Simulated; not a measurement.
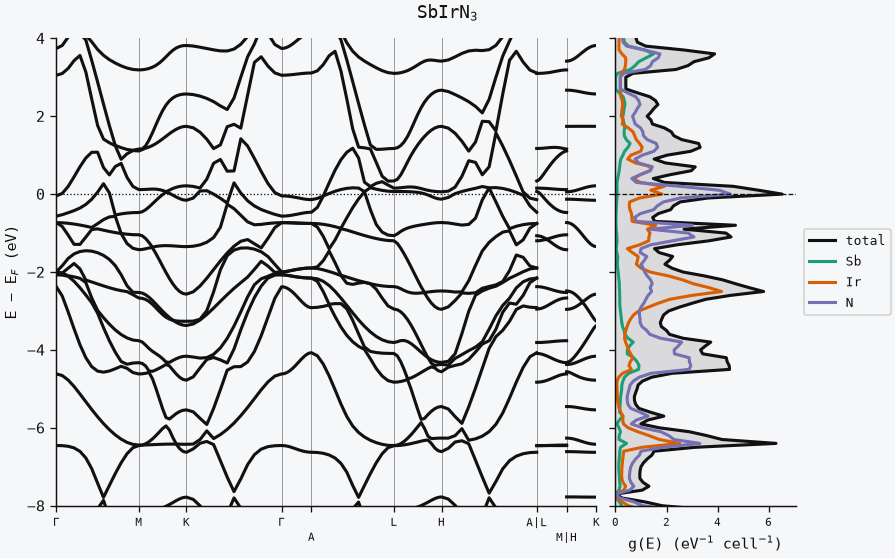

Band structure and density of states. Energies are counted from the Fermi level. The partial curves are projected on Löwdin-orthogonalised atomic shells.

**What lattice type does the k path imply?**

A hexagonal (primitive) lattice: the path Γ–M–K–Γ–A–L–H–A|L–M|H–K runs through the special points of its Brillouin zone.

Structure: SbIrN3, space group P-6m2, 5 atoms in the cell; a = 3.24 Å, b = 3.24 Å, c = 7.74 Å, α = 90.00°, β = 90.00°, γ = 120.00°.

DFT PBE, scalar-relativistic, plane waves, PAW, no spin polarisation, 12×12×6 k mesh.

**Does this material conduct, going by its bands?**

A metal: 3 bands cross the Fermi level along this path.

**What is the density of states at the Fermi level?**

The density of states at the Fermi level isn't well fixed here: it changes fast, and within 0.3 eV it runs from 1.9 to 6.5 per eV and cell.

The structure is an invented one, so it need not be a known or stable phase. The electron count is odd and the run has no spin polarisation, so a magnetic state may lie lower. Spin-orbit coupling is left out, which matters for Ir.

Timing: the PBE single point behind this (5 atoms in its input) took 3 min on one thread of Arm Neoverse N1, with a peak memory of 0.49 GiB. Command: `dft run input.yaml --threads 1 --pin off --max-ram 2560MiB --backend cpu --events-out ev --progress --plain --runs-dir out`. The host was shared, so the time is rough. The program was a development build.
